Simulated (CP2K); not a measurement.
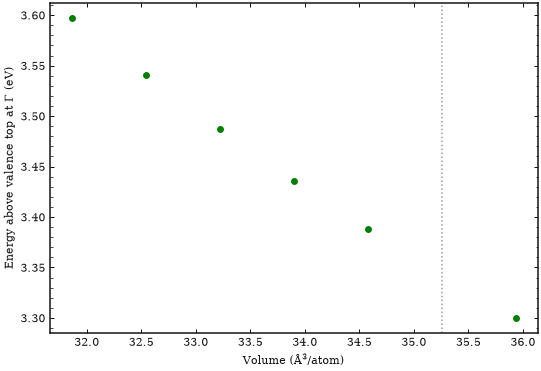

Lowest conduction level at Γ, counted from the valence-band top at Γ. One run is left out (dotted line).

System: rocksalt NaI, space group Fm-3m, 2 atoms in the primitive cell. The cell is scaled uniformly. CP2K 2026.2; PBEsol, POTENTIAL_UZH I GTH-PBE-q7, Na GTH-PBE-q9; TZVP-MOLOPT-PBE-GTH basis, no spin polarisation, no spin-orbit coupling, 7×7×7 k mesh.

| volume | Γ (eV) |
| --- | --- |
| 31.87 Å³/atom | 3.60 |
| 32.54 Å³/atom | 3.54 |
| 33.22 Å³/atom | 3.49 |
| 33.90 Å³/atom | 3.44 |
| 34.58 Å³/atom | 3.39 |
| 35.93 Å³/atom | 3.30 |

**Estimate the values at 35.25 Å³/atom.**

A fit through the other points against the logarithm of the volume gives 3.34 eV at Γ (a straight line). The run itself gives 3.34 eV, within 0.01 eV of the estimate.

**What is the deformation potential dE/d ln V?**

A straight line against ln V has a slope of −2.5 eV at Γ.

The potentials were made for another functional. The basis of atomic orbitals isn't converged, which shifts gaps and empty levels. Spin-orbit coupling is left out, which matters for I. LDA, GGA and most meta-GGA functionals understate gaps.

Run times: 7 timed runs behind this (PBEsol single point; inputs of 2 atoms) took 39 to 71 s of wall time each (median 59 s), on one thread of AMD EPYC 7R43 (Zen 3). Launch command of the longest: `OMP_NUM_THREADS=1 cp2k.psmp -i nai_eos.inp -o nai_eos.out`. The hosts were shared, so the times are rough.
